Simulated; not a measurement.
**Geometry relaxation, with input and output: Sn₂O₃ (part 1 of 4)**

System: Sn₂O₃ (slab, 5 atoms in the cell).
Method: DFT PBE+D3(BJ), scalar-relativistic, plane waves, PAW, PAW set soft_1, spin-polarised.

The structure derives from a Materials Project entry. The input holds or restrains some coordinates. Forces given for the steps count only the free coordinates.

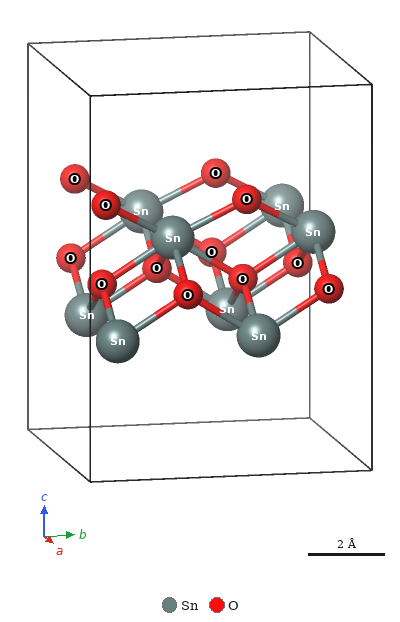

Figure 1. The input geometry (ball-and-stick view of the 2 × 2 repeat of the cell, with the vacuum cut short, seen slightly off an axis). An atom can appear more than once, as a periodic image.

## Results in brief

- outcome: converged under the restraints of the input
- electrons treated: 46
- free energy: −13748.7528 eV
- work function, top face: 7.32 eV
- work function, bottom face: 4.66 eV
- Fermi energy: −1.596 eV
- gap on the k-point mesh: 0.04 eV
- net moment of the cell: 0.00 μB
- integrated absolute moment: 0.00 μB
- final volume: 260.69 Å³
- work function (upper face): 7.32 eV
- largest force (length of the vector) at the end, held atoms and coordinates included: 2.301 eV/Å
- hardware: 1 thread of Arm Neoverse V2, 24 GiB of memory available, shared host
- wall time: 4.1 min
- peak memory: 0.53 GiB

## Remarks

The electronic state found may not be the lowest one. Notes on the run: a screening estimate came out negative during mixing; some starting moments were not kept; the exchange-correlation potential is rough where the density is thin.

## The input
```yaml
crystal:
  lattice:
    - [3.8201629585, 0.0, 0.0]
    - [0.0, 3.8201629585, 0.0]
    - [0.0, 0.0, 17.8630415474]
  atoms:
    - { symbol: Sn, position: [0.75, 0.25, 0.2239260313] }
    - { symbol: O, position: [0.25, 0.25, 0.2900693457] }
    - { symbol: O, position: [0.75, 0.75, 0.2900693457] }
    - { symbol: Sn, position: [0.25, 0.75, 0.3562126601] }
    - { symbol: O, position: [0.375, 1.25, 0.4144951152], spin: 2.0 }
basis:
  ecutwfc: 420
kpoints:
  mp_grid: { grid: [7, 7, 1] }
hamiltonian:
  xc: pbe
  pseudopotentials: { kind: paw, paw: { folder: soft_1 } }
  dispersion: d3bj
scf:
  occupations: { method: gaussian, width: 0.05 }
output:
  forces: true
  eigenvalues: true
  populations: true
  write_density: true
  write_potential: true
  elf: true
  volumetric_format: npy
magnetization:
  spin_polarized: true
relax:
  adjacent_minimum: "off"
  f_tol: 0.025
  max_steps: 16
  constraints: [{ sites: [0, 1, 2, 3] }, { sites: [4], fix: xy }]
efield:
  axis: 3
  dipole_correction: true
  ramp_width: 0.04
```

Command:
```bash
dft run input.yaml --threads 1 --pin off --max-ram 3072MiB --backend cpu --events-out ev --progress --plain --runs-dir out
```

## The program's output
```
Engine: dft, aarch64-unknown-linux-gnu
Pseudopotentials: kind: paw
Pseudopotential: Sn, paw, valence charge 14, recommended cutoff 420 eV (normal), [file]
Pseudopotential: O, paw, valence charge 6, recommended cutoff 420 eV (normal), [file]
Functional definition: PBE
  parameter kappa = 0.804
  parameter beta = 0.06672455060314922
  exchange = pbe_x(kappa = kappa, mu = beta*pi^2/3)
  correlation = pbe_c(beta = beta)
Crystal: 5 atoms, lattice volume = 260.687 Å³
Basis set: ecut = 420 eV, 5099 PW (Γ), exchange–correlation on 54×54×240 points (8 copies of the dense FFT grid, shifted against one another)
Bands: 29, of which v1, the nominal top of the filled ones, is band 23 counted from 1 (22 counted from 0)
Symmetry: 2 space group operations
k-points: 16 of 49 (time reversal used)
Non-local potential: Sn, projectors of the file, l = 0: 2, l = 1: 2, l = 2: 2, l = 3: 1
Non-local potential: O, projectors of the file, l = 0: 2, l = 1: 2, l = 2: 1
PAW form: soft (Blöchl's): semilocal exchange-correlation on the pseudo side does not see the compensation charge
PAW one-centre angular grid: Sn, 590 points (default); XC on 64 Gauss nodes
PAW one-centre angular grid: O, 110 points (default); XC on 64 Gauss nodes
Initial density: superposition of atomic densities (neutral atoms: chi_scale 0, normalization atom)
Starting moments: Σ|m| = 2 μB on 1 of 5 sites
Initial wavefunctions: pseudopotential atomic-orbital guess
Functional: x = pbe(κ = 0.804, μ = 0.2195149727645171), c = pbe(β = 0.06672455060314922)
SCF iter   1: F=—  HF=-13753.114814 eV  |F-HF|=—  |Δ(HF+E_count)|=         —  Δρ=6.50e-2 (↑3.51e-2 ↓6.50e-2)  dr2=2.22e1  dr2_m=2.44e0  M=0.002 μB ∫|m|=0.591 μB  β_m=0.30  ethr=3.10e-3  p=0.000 e·Å  D=2.44e-6 V/Å  ΔV_dip=-0.00 eV  dr2_dipole=5.45e-1  V_vac-E_F(+/−)=7.45/7.45 eV  ⟨swp⟩=7.6  Hψ=4543  notcnv=0
efield: sawtooth ramp at fractional position 0.7992 (placed from the atoms, in the widest stretch of the axis that holds none; the zero of the levels goes with the place), width 0.0400; the density the first Hamiltonian is built on has a dipole p = 0.000 e·Å; the dipole correction subtracts the counter field D = 2.44e-6 V/Å, which shifts the + side's vacuum level by -0.00 eV against the − side's; the planar-averaged density in the ramp window peaks in size at 1.6e-6 e/Å³
preconditioner: auto → Resta (q_TF=auto, 2.043 Å⁻¹)  ε∞=1.8  [insulator: Δε(μ)=0.131 eV  Ē_g=17.796 eV  σ=0.050 eV  W_gap=0.92  n_scr=38 (ndim 8)  ℏωp=15.6 eV  f_vac=0.630  D(μ)=0.16/eV (n_scr^D=0)  ε∞_Penn≈1.8  vacuum switching on, ρ_ref=2.3e-2 e/Å³]
spin=Collinear: Resta preconditioning applied to the charge; magnetization (m = ρ↑ − ρ↓) channel mixes plain (no charge-response kernel on spin).
SCF iter   2: F=—  HF=-13748.637808 eV  |F-HF|=—  |Δ(HF+E_count)|=    4.48e0  Δρ=2.64e-2 (↑2.64e-2 ↓1.54e-2)  dr2=2.11e0  dr2_m=6.42e-1  M=0.513 μB ∫|m|=0.822 μB  β_m=0.30  ethr=3.10e-3  p=-0.245 e·Å  D=-1.70e-1 V/Å  ΔV_dip=3.03 eV  dr2_dipole=1.94e-1  V_vac-E_F(+/−)=6.76/3.72 eV  ⟨swp⟩=4.5  Hψ=2688  notcnv=0  defer=50  κ⁻¹=1.0e0(r=1)
preconditioner: auto → LDOS  [metal: Δε(μ)=0.018 eV  Ē_g=17.190 eV  σ=0.050 eV  W_gap=0.19  n_scr=38 (ndim 8)  ℏωp=15.6 eV  f_vac=0.636  D(μ)=2.39/eV (n_scr^D=6)]
spin=Collinear: LDOS preconditioning applied to the charge; magnetization (m = ρ↑ − ρ↓) channel mixes plain (no charge-response kernel on spin).
SCF iter   3: F=—  HF=-13748.569493 eV  |F-HF|=—  |Δ(HF+E_count)|=   6.83e-2  Δρ=1.85e-2 (↑1.85e-2 ↓1.40e-2)  dr2=8.87e-1  dr2_m=4.63e-1  M=0.397 μB ∫|m|=0.684 μB  β_m=0.30  ethr=3.10e-3  p=-0.219 e·Å  D=-1.52e-1 V/Å  ΔV_dip=2.72 eV  dr2_dipole=6.83e-2  V_vac-E_F(+/−)=6.89/4.17 eV  ⟨swp⟩=2.2  Hψ=1331  notcnv=0  defer=46  κ⁻¹=1.5e-2(r=2)
SCF iter   4: F=—  HF=-13748.544636 eV  |F-HF|=—  |Δ(HF+E_count)|=   2.49e-2  Δρ=1.26e-2 (↑1.26e-2 ↓1.24e-2)  dr2=2.71e-1  dr2_m=3.24e-1  M=0.287 μB ∫|m|=0.584 μB  β_m=0.30  ethr=1.93e-3  p=-0.209 e·Å  D=-1.45e-1 V/Å  ΔV_dip=2.59 eV  dr2_dipole=2.62e-2  V_vac-E_F(+/−)=6.75/4.17 eV  ⟨swp⟩=3.0  Hψ=1482  notcnv=0  defer=46  κ⁻¹=5.3e-4(r=3)
SCF iter   5: F=—  HF=-13748.576886 eV  |F-HF|=—  |Δ(HF+E_count)|=   3.22e-2  Δρ=9.41e-3 (↑9.22e-3 ↓9.41e-3)  dr2=6.85e-2  dr2_m=1.90e-1  M=0.302 μB ∫|m|=0.529 μB  β_m=0.30  ethr=5.88e-4  p=-0.188 e·Å  D=-1.30e-1 V/Å  ΔV_dip=2.33 eV  dr2_dipole=5.92e-3  V_vac-E_F(+/−)=6.64/4.31 eV  ⟨swp⟩=2.8  Hψ=1517  notcnv=0  defer=45  κ⁻¹=1.2e-4(r=4)
SCF iter   6: F=—  HF=-13748.610027 eV  |F-HF|=—  |Δ(HF+E_count)|=   3.31e-2  Δρ=7.43e-3 (↑7.43e-3 ↓7.00e-3)  dr2=3.54e-2  dr2_m=1.16e-1  M=0.301 μB ∫|m|=0.492 μB  β_m=0.30  ethr=1.49e-4  p=-0.183 e·Å  D=-1.27e-1 V/Å  ΔV_dip=2.26 eV  dr2_dipole=2.98e-3  V_vac-E_F(+/−)=6.56/4.30 eV  ⟨swp⟩=2.7  Hψ=1533  notcnv=0  defer=45  κ⁻¹=6.4e-5(r=5)
SCF iter   7: F=—  HF=-13748.632094 eV  |F-HF|=—  |Δ(HF+E_count)|=   2.21e-2  Δρ=6.41e-3 (↑5.65e-3 ↓6.41e-3)  dr2=8.28e-3  dr2_m=8.54e-2  M=0.262 μB ∫|m|=0.437 μB  β_m=0.62  ethr=7.69e-5  p=-0.168 e·Å  D=-1.17e-1 V/Å  ΔV_dip=2.08 eV  dr2_dipole=4.10e-4  V_vac-E_F(+/−)=6.60/4.51 eV  ⟨swp⟩=2.9  Hψ=1335  notcnv=0  defer=45
Mixer restart at iter 7: flushing history
spin-set hold released at iteration 7 (site moments contracting): the magnetisation degrees of freedom join the quasi-Newton model from the next iteration; the mixer history was flushed
SCF iter   8: F=—  HF=-13748.658852 eV  |F-HF|=—  |Δ(HF+E_count)|=   2.68e-2  Δρ=5.04e-3 (↑3.19e-3 ↓5.04e-3)  dr2=2.36e-2  dr2_m=3.77e-2  M=0.182 μB ∫|m|=0.357 μB  β_m=0.62  ethr=1.80e-5  p=-0.169 e·Å  D=-1.17e-1 V/Å  ΔV_dip=2.09 eV  dr2_dipole=1.87e-3  V_vac-E_F(+/−)=6.64/4.54 eV  ⟨swp⟩=2.1  Hψ=1420  notcnv=0  defer=45
density mixer auto → msr1: a metal under ldos (density of states about μ 0.53 of a free-electron gas's, 38 screened modes)
SCF iter   9: F=—  HF=-13748.677785 eV  |F-HF|=—  |Δ(HF+E_count)|=   1.89e-2  Δρ=3.50e-3 (↑1.32e-3 ↓3.50e-3)  dr2=2.85e-2  dr2_m=1.14e-2  M=0.124 μB ∫|m|=0.268 μB  β_m=0.81  ethr=1.80e-5  p=-0.172 e·Å  D=-1.19e-1 V/Å  ΔV_dip=2.13 eV  dr2_dipole=2.86e-3  V_vac-E_F(+/−)=6.71/4.58 eV  ⟨swp⟩=2.5  Hψ=1507  notcnv=0  defer=42
SCF iter  10: F=—  HF=-13748.683181 eV  |F-HF|=—  |Δ(HF+E_count)|=   5.40e-3  Δρ=1.14e-3 (↑5.53e-4 ↓1.14e-3)  dr2=4.98e-3  dr2_m=8.60e-4  M=0.123 μB ∫|m|=0.212 μB  β_m=0.83  ethr=1.80e-5  p=-0.179 e·Å  D=-1.24e-1 V/Å  ΔV_dip=2.22 eV  dr2_dipole=6.92e-4  V_vac-E_F(+/−)=6.78/4.56 eV  ⟨swp⟩=2.4  Hψ=1478  notcnv=0  defer=42
SCF iter  11: F=—  HF=-13748.684891 eV  |F-HF|=—  |Δ(HF+E_count)|=   1.71e-3  Δρ=5.13e-4 (↑2.00e-4 ↓5.13e-4)  dr2=1.62e-3  dr2_m=9.37e-5  M=0.123 μB ∫|m|=0.190 μB  β_m=0.73  ethr=1.08e-5  p=-0.183 e·Å  D=-1.27e-1 V/Å  ΔV_dip=2.27 eV  dr2_dipole=1.11e-4  V_vac-E_F(+/−)=6.81/4.54 eV  ⟨swp⟩=2.1  Hψ=1356  notcnv=0  defer=42
SCF iter  12: F=—  HF=-13748.684906 eV  |F-HF|=—  |Δ(HF+E_count)|=   1.58e-5  Δρ=2.28e-4 (↑1.68e-4 ↓2.28e-4)  dr2=3.61e-4  dr2_m=2.15e-5  M=0.123 μB ∫|m|=0.185 μB  β_m=0.65  ethr=3.52e-6  p=-0.184 e·Å  D=-1.28e-1 V/Å  ΔV_dip=2.28 eV  dr2_dipole=1.82e-5  V_vac-E_F(+/−)=6.82/4.54 eV  ⟨swp⟩=2.1  Hψ=1209  notcnv=0  defer=42
SCF iter  13: F=—  HF=-13748.684917 eV  |F-HF|=—  |Δ(HF+E_count)|=   1.07e-5  Δρ=8.44e-5 (↑8.44e-5 ↓7.36e-5)  dr2=3.66e-5  dr2_m=4.63e-6  M=0.123 μB ∫|m|=0.183 μB  β_m=0.67  ethr=7.85e-7  p=-0.184 e·Å  D=-1.28e-1 V/Å  ΔV_dip=2.29 eV  dr2_dipole=2.45e-10  V_vac-E_F(+/−)=6.82/4.53 eV  ⟨swp⟩=2.0  Hψ=1190  notcnv=0  defer=42
SCF iter  14: F=—  HF=-13748.684940 eV  |F-HF|=—  |Δ(HF+E_count)|=   2.26e-5  Δρ=3.88e-5 (↑3.88e-5 ↓1.90e-5)  dr2=6.35e-6  dr2_m=7.32e-7  M=0.123 μB ∫|m|=0.181 μB  β_m=0.69  ethr=3.40e-8  p=-0.184 e·Å  D=-1.28e-1 V/Å  ΔV_dip=2.29 eV  dr2_dipole=9.51e-8  V_vac-E_F(+/−)=6.82/4.54 eV  ⟨swp⟩=23.6  Hψ=10203  notcnv=0
SCF iter  15: F=—  HF=-13748.684948 eV  |F-HF|=—  |Δ(HF+E_count)|=   8.11e-6  Δρ=1.19e-5 (↑1.19e-5 ↓3.64e-6)  dr2=3.94e-7  dr2_m=1.05e-7  M=0.123 μB ∫|m|=0.182 μB  β_m=0.77  ethr=1.38e-8  p=-0.184 e·Å  D=-1.28e-1 V/Å  ΔV_dip=2.28 eV  dr2_dipole=2.23e-8  V_vac-E_F(+/−)=6.82/4.54 eV  ⟨swp⟩=16.9  Hψ=8608  notcnv=0
SCF iter  16: F=—  HF=-13748.684948 eV  |F-HF|=—  |Δ(HF+E_count)|=   4.25e-7  Δρ=4.66e-6 (↑4.01e-6 ↓4.66e-6)  dr2=2.72e-8  dr2_m=3.97e-8  M=0.123 μB ∫|m|=0.182 μB  β_m=0.88  ethr=8.57e-10  p=-0.184 e·Å  D=-1.28e-1 V/Å  ΔV_dip=2.28 eV  dr2_dipole=1.47e-9  V_vac-E_F(+/−)=6.82/4.54 eV  ⟨swp⟩=14.4  Hψ=7752  notcnv=0
SCF iter  17: F=-13748.684948 eV  HF=-13748.684948 eV  |F-HF|=4.95e-8  |Δ(HF+E_count)|=   3.28e-8  Δρ=2.10e-6 (↑1.45e-6 ↓2.10e-6)  dr2=1.79e-8  dr2_m=5.07e-9  M=0.123 μB ∫|m|=0.182 μB  ethr=5.92e-11  p=-0.184 e·Å  D=-1.28e-1 V/Å  ΔV_dip=2.28 eV  dr2_dipole=1.46e-10  V_vac-E_F(+/−)=6.82/4.54 eV  ⟨swp⟩=11.9  Hψ=7097  notcnv=0
SCF 1 converged in 17 iterations: F = -13748.684948 eV  dr2 = 1.79e-8
  greatest PAW one-centre occupation: 0.994 electrons in one spin orbital (limit 2), on the Sn atom at site 3 (counted from 0), in its partial waves of l = 2
relax step   1: F+E_penalty+E_count = -13748.68494828 eV  Δ(F+E_penalty+E_count) = +0.000e0 eV  max|allowed force component| = 1.083e0 eV/Å  Δτ_max = 0.0000 Å  (17 SCF iters, dr2 threshold 1.56e-5 eV, accepted)
Initial density: handed on by an earlier stage of this run
Starting moments: Σ|m| = 2 μB on 1 of 5 sites; this step starts from the density that it was given
Initial wavefunctions: those handed on with the density
iter 1 solved again at ethr=3.59e-4 eV; its pass at ethr=3.10e-3 eV (dr2=1.65e-1 eV) is discarded
```
